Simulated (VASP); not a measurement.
# Which magnetic order does EuMg2Sb2 take?, part 4 of 4

Aim: compare collinear orders of EuMg2Sb2. The start is a cell from a database of measured crystal structures.

VASP 6.6.1, plane waves and PAW; the level of theory is named at each step.

Still holding for the runs below: The cell holds one magnetic atom, so no antiferromagnetic order fits into it. DFT+U on an f shell has many metastable occupations, and no search among them was made.

So far. Step 3 (Magnetic order, 10 atoms, start order antiferro …): The largest moment at the end is 6.75 μB, and the moments of the cell sum to 0.00 μB. Step 4 (Spin-orbit coupling, axis [0.0, 0.0, 1.0]): Energy at zero smearing: -26.44589 eV.

**5. Spin-orbit coupling, axis [-1.0, 0.0, 0.0]**

Level of this step: PBE, DFT+U (Eu f 6 eV), spin-orbit coupling, spin-polarised from a ferromagnetic start; plane waves and PAW (Eu, Mg, Sb) (VASP).

Input file INCAR:

```
SYSTEM = EuMg2Sb2
PREC = Accurate
ENCUT = 420
EDIFF = 1E-07
NELM = 150
ISMEAR = -1
SIGMA = 0.15
LREAL = .FALSE.
ALGO = Normal
GGA = PE
LNONCOLLINEAR = .TRUE.
MAGMOM = 0 0 6.743 0 0 -0.003 0 0 -0.003 0 0 -0.022 0 0 -0.022
NBANDS = 42
GGA_COMPAT = .FALSE.
LASPH = .TRUE.
LSORBIT = .TRUE.
LORBMOM = .TRUE.
ISYM = -1
LDAU = .TRUE.
LDAUTYPE = 2
LDAUL = 3 -1 -1
LDAUU = 6 0 0
LDAUJ = 0 0 0
LDAUPRINT = 1
LMAXMIX = 6
AMIX = 0.2
BMIX = 1E-04
AMIX_MAG = 0.8
BMIX_MAG = 1E-04
LORBIT = 11
LWAVE = .FALSE.
LCHARG = .FALSE.
KPAR = 4
SAXIS = -1 0 0
ISIF = 0
```

Input file POSCAR:

```
EuMg2Sb2
1.0
    4.6950000000      0.0000000000      0.0000000000
   -2.3475000000      4.0659892708      0.0000000000
    0.0000000000      0.0000000000      7.7240000000
Eu Mg Sb
1 2 2
Direct
    0.0000000000      0.0000000000      0.0000000000
    0.3333333333      0.6666666667      0.6308000000
    0.6666666667      0.3333333333      0.3692000000
    0.6666666667      0.3333333333      0.7471000000
    0.3333333333      0.6666666667      0.2529000000
```

Input file KPOINTS:

```
Automatic mesh
0
Gamma
6 6 4
0 0 0
```

Potentials, in the order of the species: Eu, Mg and Sb (PBE family, release 64).

The run is started by

```bash
$ mpirun -np 4 vasp_ncl
```

The program printed:

```text
[... set-up lines as in an earlier step ...]
 entering main loop
       N       E                     dE             d eps       ncg     rms          rms(c)
DAV:   1     0.257871118255E+03    0.25787E+03   -0.89391E+03 14922   0.316E+03
DAV:   2     0.582697833134E+02   -0.19960E+03   -0.18397E+03 18276   0.529E+02
DAV:   3    -0.121359314246E+02   -0.70406E+02   -0.68452E+02 17392   0.223E+02
DAV:   4    -0.196399222262E+02   -0.75040E+01   -0.74663E+01 22468   0.728E+01
DAV:   5    -0.205917505039E+02   -0.95183E+00   -0.94971E+00 23448   0.270E+01    0.516E+01
DAV:   6    -0.264438210293E+02   -0.58521E+01   -0.25964E+00 23560   0.313E+01    0.302E+01
DAV:   7    -0.264528990921E+02   -0.90781E-02   -0.23552E+00 24176   0.504E+01    0.226E+01
DAV:   8    -0.264387660652E+02    0.14133E-01   -0.37903E-01 23648   0.185E+01    0.154E+01
DAV:   9    -0.264480263901E+02   -0.92603E-02   -0.16728E-01 21760   0.116E+01    0.116E+01
DAV:  10    -0.264675017464E+02   -0.19475E-01   -0.67719E-02 19288   0.231E+00    0.413E+00
DAV:  11    -0.264545777409E+02    0.12924E-01   -0.41236E-02 20008   0.810E+00    0.244E+00
DAV:  12    -0.264541241336E+02    0.45361E-03   -0.18857E-02 22536   0.409E+00    0.294E+00
DAV:  13    -0.264547815065E+02   -0.65737E-03   -0.68895E-03 23192   0.173E+00    0.708E-01
DAV:  14    -0.264543576056E+02    0.42390E-03   -0.42638E-03 21208   0.200E+00    0.152E+00
DAV:  15    -0.264544741367E+02   -0.11653E-03   -0.25026E-03 21776   0.332E-01    0.355E-01
DAV:  16    -0.264545369958E+02   -0.62859E-04   -0.72232E-04 20256   0.239E-01    0.175E-01
DAV:  17    -0.264545460698E+02   -0.90739E-05   -0.41404E-04 20720   0.241E-01    0.120E-01
DAV:  18    -0.264545492436E+02   -0.31738E-05   -0.40232E-04 16128   0.189E-01    0.645E-02
DAV:  19    -0.264545566605E+02   -0.74170E-05   -0.39719E-04 19336   0.197E-01    0.931E-02
DAV:  20    -0.264545451006E+02    0.11560E-04   -0.25233E-04 16704   0.136E-01    0.229E-02
DAV:  21    -0.264545427801E+02    0.23204E-05   -0.74673E-05 21376   0.876E-02    0.105E-01
DAV:  22    -0.264545462897E+02   -0.35095E-05   -0.37265E-05 19240   0.440E-02    0.543E-02
DAV:  23    -0.264545473907E+02   -0.11010E-05   -0.12667E-05 19776   0.299E-02    0.604E-02
DAV:  24    -0.264545481937E+02   -0.80299E-06   -0.36555E-06 18504   0.197E-02    0.626E-02
DAV:  25    -0.264545487373E+02   -0.54362E-06   -0.27966E-06 17832   0.244E-02    0.460E-02
DAV:  26    -0.264545474117E+02    0.13255E-05   -0.13391E-05 14144   0.290E-02    0.403E-02
DAV:  27    -0.264545479871E+02   -0.57537E-06   -0.73295E-06 15816   0.232E-02    0.334E-02
DAV:  28    -0.264545481994E+02   -0.21233E-06   -0.54864E-06 14056   0.199E-02    0.159E-02
DAV:  29    -0.264545478344E+02    0.36503E-06   -0.43516E-06 15176   0.183E-02    0.973E-03
DAV:  30    -0.264545478381E+02   -0.36543E-08   -0.23469E-06 14584   0.137E-02    0.585E-03
DAV:  31    -0.264545477720E+02    0.66042E-07   -0.13313E-06 15704   0.118E-02    0.384E-03
DAV:  32    -0.264545477466E+02    0.25453E-07   -0.53249E-07 14800   0.801E-03
   1 F= -.26454548E+02 E0= -.26445943E+02  d E =-.172094E-01  mag=     0.0020    -0.0003     6.9672
```

Elapsed: 8.6 min, on 4 MPI ranks of AMD EPYC 9R45, shared host; peak memory 5 GiB.

From OUTCAR (step 5):

```text
   NELECT =      31.0000    total number of electrons

atom =   1  type =  1  l = 3

 onsite density matrix

spin component  1

  0.9729 -0.0000  0.0006 -0.0007 -0.0000  0.0000 -0.0000     -0.0000 -0.0000 -0.0001 -0.0001  0.0000  0.0008  0.0000
 -0.0000  0.9732 -0.0000 -0.0000  0.0010 -0.0000  0.0000      0.0000 -0.0000 -0.0000  0.0000  0.0010  0.0000  0.0007
  0.0006 -0.0000  0.9756  0.0000  0.0000  0.0010  0.0000      0.0001  0.0000  0.0000  0.0011  0.0000  0.0008  0.0000
 -0.0007 -0.0000  0.0000  0.9758 -0.0000  0.0012 -0.0000      0.0001 -0.0000 -0.0011  0.0000  0.0000  0.0001 -0.0000
 -0.0000  0.0010  0.0000 -0.0000  0.9737 -0.0000  0.0006     -0.0000 -0.0010 -0.0000 -0.0000 -0.0000  0.0000 -0.0001
  0.0000 -0.0000  0.0010  0.0012 -0.0000  0.9733 -0.0000     -0.0008 -0.0000 -0.0008 -0.0001 -0.0000  0.0000  0.0000
 -0.0000  0.0000  0.0000 -0.0000  0.0006 -0.0000  0.9748     -0.0000 -0.0007 -0.0000  0.0000  0.0001 -0.0000 -0.0000

spin component  2

  0.0001 -0.0194  0.0000 -0.0000  0.0000  0.0000  0.0000      0.0000  0.0000 -0.0000 -0.0000  0.0013 -0.0000 -0.0532
  0.0239  0.0001 -0.0265  0.0000  0.0000 -0.0000  0.0000     -0.0000  0.0000 -0.0000  0.0027 -0.0000 -0.0356 -0.0000
 -0.0000  0.0299  0.0001  0.0000  0.0000  0.0000 -0.0000     -0.0000 -0.0000  0.0000 -0.0000 -0.0200 -0.0000 -0.0016
 -0.0000  0.0000 -0.0000  0.0001  0.0443  0.0000  0.0002      0.0000  0.0029  0.0000  0.0000  0.0000  0.0000 -0.0000
  0.0000 -0.0000  0.0000 -0.0426  0.0001  0.0296  0.0000      0.0015  0.0000  0.0156 -0.0000  0.0000  0.0000  0.0000
 -0.0000 -0.0000 -0.0000  0.0000 -0.0261  0.0001  0.0240      0.0000  0.0356  0.0000  0.0000  0.0000  0.0000  0.0000
  0.0000 -0.0000 -0.0000 -0.0001  0.0000 -0.0194  0.0001      0.0530  0.0000 -0.0013 -0.0001 -0.0000  0.0000  0.0000

spin component  3

  0.0001  0.0239 -0.0000 -0.0000  0.0000 -0.0000  0.0000     -0.0000  0.0000  0.0000 -0.0000 -0.0015 -0.0000 -0.0530
 -0.0194  0.0001  0.0299  0.0000 -0.0000 -0.0000 -0.0000     -0.0000 -0.0000  0.0000 -0.0029 -0.0000 -0.0356 -0.0000
  0.0000 -0.0265  0.0001 -0.0000  0.0000 -0.0000 -0.0000      0.0000  0.0000 -0.0000 -0.0000 -0.0156 -0.0000  0.0013
 -0.0000  0.0000  0.0000  0.0001 -0.0426  0.0000 -0.0001      0.0000 -0.0027  0.0000 -0.0000  0.0000 -0.0000  0.0001
  0.0000  0.0000  0.0000  0.0443  0.0001 -0.0261  0.0000     -0.0013  0.0000  0.0200 -0.0000 -0.0000 -0.0000  0.0000
  0.0000 -0.0000  0.0000  0.0000  0.0296  0.0001 -0.0194      0.0000  0.0356  0.0000 -0.0000 -0.0000 -0.0000 -0.0000
  0.0000  0.0000 -0.0000  0.0002  0.0000  0.0240  0.0001      0.0532  0.0000  0.0016  0.0000 -0.0000 -0.0000 -0.0000

spin component  4

  0.0040  0.0000 -0.0005  0.0006  0.0000  0.0000 -0.0000      0.0000  0.0000  0.0000  0.0001 -0.0000 -0.0007 -0.0000
  0.0000  0.0039  0.0000  0.0000 -0.0003  0.0000  0.0000     -0.0000  0.0000  0.0000 -0.0000 -0.0008 -0.0000 -0.0006
 -0.0005  0.0000  0.0019  0.0000 -0.0000 -0.0003 -0.0000     -0.0000 -0.0000  0.0000 -0.0010 -0.0000 -0.0006 -0.0000
  0.0006  0.0000  0.0000  0.0027  0.0000 -0.0011  0.0000     -0.0001  0.0000  0.0010 -0.0000 -0.0000 -0.0000  0.0000
  0.0000 -0.0003 -0.0000  0.0000  0.0036  0.0000 -0.0005      0.0000  0.0008  0.0000  0.0000 -0.0000 -0.0000 -0.0000
  0.0000  0.0000 -0.0003 -0.0011  0.0000  0.0039  0.0000      0.0007  0.0000  0.0006  0.0000  0.0000 -0.0000 -0.0000
 -0.0000  0.0000 -0.0000  0.0000 -0.0005  0.0000  0.0037      0.0000  0.0006  0.0000 -0.0000  0.0000  0.0000  0.0000

 occupancies and eigenvectors

  o =  0.0000  v =  0.0001 -0.0139  0.0000 -0.0001 -0.0323  0.0000 -0.0045 -0.6880  0.0000 -0.0016  0.7144 -0.0000  0.0007  0.0000      0.0000 -0.0004 -0.0000 -0.0000  0.0047 -0.0000 -0.0375  0.0808  0.0000 -0.0053 -0.0837  0.0000 -0.0008  0.0000
  o =  0.0004  v =  0.0532 -0.0000 -0.0000  0.0038 -0.0000 -0.0029  0.0000  0.0000  0.0388  0.0003 -0.0000  0.0866  0.0001 -0.0051      0.0000  0.0000 -0.0012  0.0008 -0.0000  0.0206 -0.0001  0.0000  0.0057 -0.0003 -0.0000  0.0180 -0.0001  0.9936
[...]
E-fermi :   4.1489

 k-point     1 :       0.0000    0.0000    0.0000
  band No.  band energies     occupation
    ...
     27       3.3810      0.99406
     28       3.8880      0.85062
     29       3.9521      0.78787
     30       4.0062      0.72138
     31       4.0632      0.63908
     32       5.2284      0.00075
     33       5.2841      0.00052
     34       5.3521      0.00033
     35       5.4993      0.00012
     36       5.7708      0.00002
    ...

 k-point     2 :       0.1667   -0.0000    0.0000
  band No.  band energies     occupation
    ...
     27       2.9212      0.99972
     28       3.1774      0.99846
     29       3.3505      0.99515
     30       3.5289      0.98423
     31       3.6011      0.97472
     32       5.3467      0.00034
     33       5.5809      0.00007
     34       5.7267      0.00003
     35       5.9936      0.00000
     36       6.5065      0.00000
    ...

 POSITION                                       TOTAL-FORCE (eV/Angst)
 -----------------------------------------------------------------------------------
      0.00000      0.00000      0.00000         0.000002     -0.000000     -0.000006
     -0.00000      2.71066      4.87230        -0.000001      0.000083     -0.049966
      2.34750      1.35533      2.85170        -0.000000     -0.000084      0.049969
      2.34750      1.35533      5.77060        -0.000000      0.000009      0.031345
     -0.00000      2.71066      1.95340        -0.000000     -0.000008     -0.031341
 -----------------------------------------------------------------------------------
    total drift:                                0.000003      0.000001     -0.000007

  FREE ENERGIE OF THE ION-ELECTRON SYSTEM (eV)
  ---------------------------------------------------
  free  energy   TOTEN  =       -26.4545477466 eV

  energy  without entropy=      -26.4373383674  energy(sigma->0) =      -26.44594306

 orbital moment (x)

 # of ion     p       d       f       tot
 ------------------------------------------------
  1         0.012   0.004   0.002   0.019
  2        -0.000  -0.000   0.000  -0.000
  3        -0.000  -0.000   0.000  -0.000
  4         0.000   0.000   0.000   0.000
  5         0.000   0.000   0.000   0.000
 ------------------------------------------------
            0.013   0.005   0.002   0.020

 orbital moment (y)

 # of ion     p       d       f       tot
 ------------------------------------------------
  1        -0.000  -0.000  -0.000  -0.000
  2        -0.000   0.000   0.000  -0.000
  3        -0.000   0.000   0.000   0.000
  4        -0.000  -0.000   0.000  -0.000
  5        -0.000  -0.000   0.000  -0.000
 ------------------------------------------------
           -0.000  -0.000  -0.000  -0.000

 orbital moment (z)

 # of ion     p       d       f       tot
 ------------------------------------------------
  1         0.000   0.000   0.000   0.000
  2        -0.000  -0.000   0.000  -0.000
  3        -0.000   0.000   0.000  -0.000
  4        -0.000   0.000   0.000  -0.000
  5        -0.000   0.000   0.000  -0.000
 ------------------------------------------------
            0.000   0.000   0.000   0.000

 Spin-Orbit-Coupling matrix elements
 Ion:    1  E_soc:     -1.1051330
 Ion:    2  E_soc:     -0.0001395
 Ion:    3  E_soc:     -0.0001395
 Ion:    4  E_soc:     -0.1205446
 Ion:    5  E_soc:     -0.1205445

 magnetization (x)
# of ion       s       p       d       f       tot
--------------------------------------------------
    1       -0.000  -0.000   0.000   0.002   0.002
    2       -0.000  -0.000  -0.000   0.000  -0.000
    3       -0.000  -0.000  -0.000   0.000  -0.000
    4       -0.000  -0.000   0.000   0.000  -0.000
    5        0.000  -0.000   0.000   0.000  -0.000
--------------------------------------------------
tot         -0.000  -0.000   0.000   0.002   0.002

 magnetization (y)
# of ion       s       p       d       f       tot
--------------------------------------------------
    1        0.000   0.000  -0.000  -0.000  -0.000
    2        0.000   0.000   0.000   0.000   0.000
    3       -0.000  -0.000   0.000   0.000  -0.000
    4        0.000   0.000  -0.000   0.000   0.000
    5        0.000   0.000  -0.000   0.000   0.000
--------------------------------------------------
tot          0.000   0.000  -0.000  -0.000  -0.000

 magnetization (z)
# of ion       s       p       d       f       tot
--------------------------------------------------
    1       -0.014  -0.111   0.049   6.788   6.713
    2       -0.001  -0.002  -0.000   0.000  -0.003
    3       -0.001  -0.002  -0.000   0.000  -0.003
    4       -0.004  -0.019   0.001   0.000  -0.022
    5       -0.004  -0.019   0.001   0.000  -0.022
--------------------------------------------------
tot         -0.024  -0.152   0.050   6.788   6.663

[... 7 parts as in an earlier step ...]

[... 6 further parts left out ...]
```

This step gave:

| Property | Result |
| --- | --- |
| electronic cycles | 32 |
| moment of the cell, from the last line of the log | 0.002, -3.00e-4, 6.967 μB |
| gap on the k-mesh | 0.3195 eV |
| least direct gap on the k-mesh | 1.165 eV |

Orbital moment by atom:

| atom | x (μB) | y (μB) | z (μB) | size |
| --- | --- | --- | --- | --- |
| Eu1 | 0.0190 | 0.0000 | 0.0000 | 0.0190 |
| Mg2 | 0.0000 | 0.0000 | 0.0000 | 0.0000 |
| Mg3 | 0.0000 | 0.0000 | 0.0000 | 0.0000 |
| Sb4 | 0.0000 | 0.0000 | 0.0000 | 0.0000 |
| Sb5 | 0.0000 | 0.0000 | 0.0000 | 0.0000 |

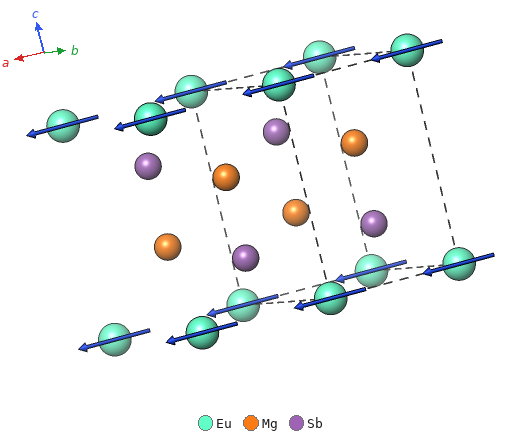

Orbital moment as arrows, the longest 0.019 μB. 2×1×1 cells are drawn. Some periodic images of atoms are drawn too.

On-site spin-orbit energy by atom:

| atom | on-site spin-orbit energy (eV) |
| --- | --- |
| Eu1 | -1.11 |
| Mg2 | 0.00 |
| Mg3 | 0.00 |
| Sb4 | -0.12 |
| Sb5 | -0.12 |

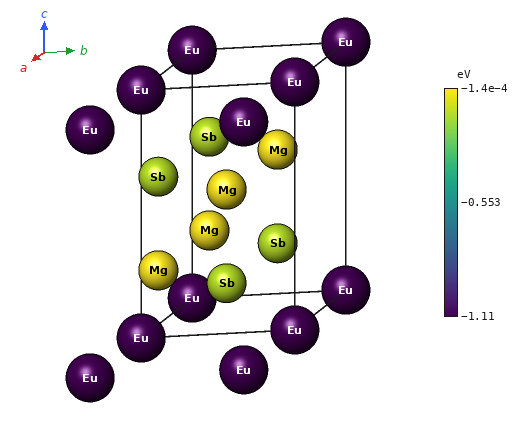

Atoms coloured by on-site spin-orbit energy. 2×1×1 cells are drawn. Some periodic images of atoms are drawn too.

Spin moments are printed in the frame of SAXIS, so no table in Cartesian axes is made from them.

Energy at zero smearing: -26.44594 eV.

**6. Summary**

This step: collinear magnetic orders, PBE, DFT+U (Eu f 6 eV); plane waves and PAW (VASP 6.6.1).

Derived from the runs above.

This step gave:

| Property | Result |
| --- | --- |
| mean moment in the lowest run | 6.743 μB |

Orders, by row:

| order | signs | energy above the lowest (meV/magnetic atom) | total moment (μB) | mean moment on carriers (μB) | gap on the mesh (eV) | signs at the end, of the atoms given a moment |
| --- | --- | --- | --- | --- | --- | --- |
| ferro | + | 0 | 7.001 | 6.743 | 0.4796 | + |
| antiferro q=(0,1/2,0) | +- | 0.08 | 0 | 6.745 | 0.6409 | +- |

Anisotropy, by row:

| axis (Cartesian) | energy above the easiest (meV/magnetic atom) |
| --- | --- |
| 0 0 1 | 0.0481 |
| -1 0 0 | 0 |

**7. Results**

| Property | Result |
| --- | --- |
| lowest order | fm |
| mean moment in the lowest run | 6.74 μB |
| easy axis | -1 0 0 |

In words: The lowest run started as ferro and holds 6.74 μB on average over the atoms that were given a moment; the next state, from antiferro q=(0,1/2,0), lies 0.1 meV a magnetic atom higher. The starts ferro and antiferro q=(0,1/2,0) ended within 0.5 meV of each other. It ends with the signs + and a net moment of 7.00 μB a cell: all moments parallel. Only these collinear orders were tried, and their comparison leaves spin-orbit coupling out.

[Lines on the potential files, build, host, timing and source positions are cut from VASP's logs without a mark.]

[Logs are printed without paths, hosts, clocks, repeated set-up lines and the standing remarks that a program may print on its own settings, such as how far it seeks lower states.]

[Hosts, paths, dates, database ids (printed as entryN), source tags and the programs' standing remarks are cut or masked in the printed files.]

[Runs that stopped without an error message from VASP are left out.]

[In band tables of VASP the shares of atoms and orbitals are scaled to a sum of 1 inside the atoms' spheres.]
